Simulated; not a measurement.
# Structure: AgF₂ monolayer

AgF₂ monolayer; a = 5.257 Å and b = 5.882 Å in the plane. Cell and atoms were relaxed with PBE.

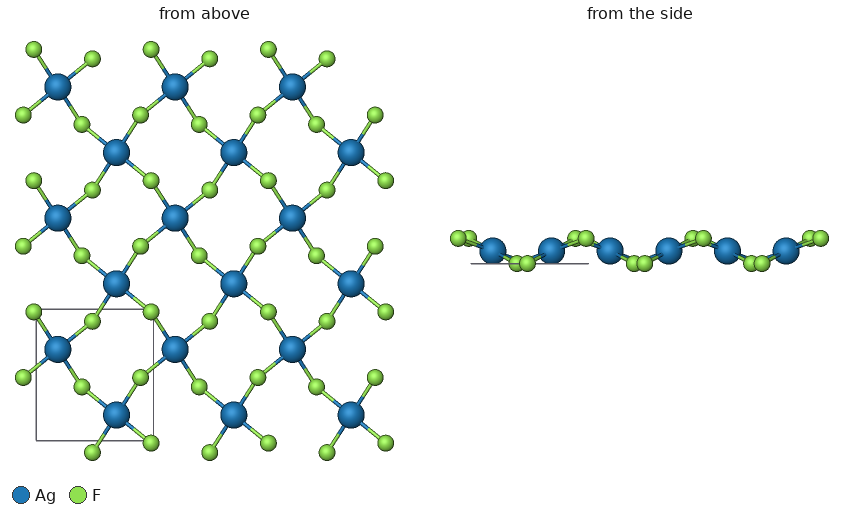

From bottom to top the planes hold F, Ag, F, and the layer measures 1.13 Å from the lowest to the highest nuclei. Each Ag has four F neighbours, 2.08 Å away, in a flat square.

The run (cell relaxation, PBE, AgF2, 6 atoms, k-mesh 7×6×1, cutoff 420 eV) took 1.7 min on 4 threads of Arm Neoverse V1, shared host.
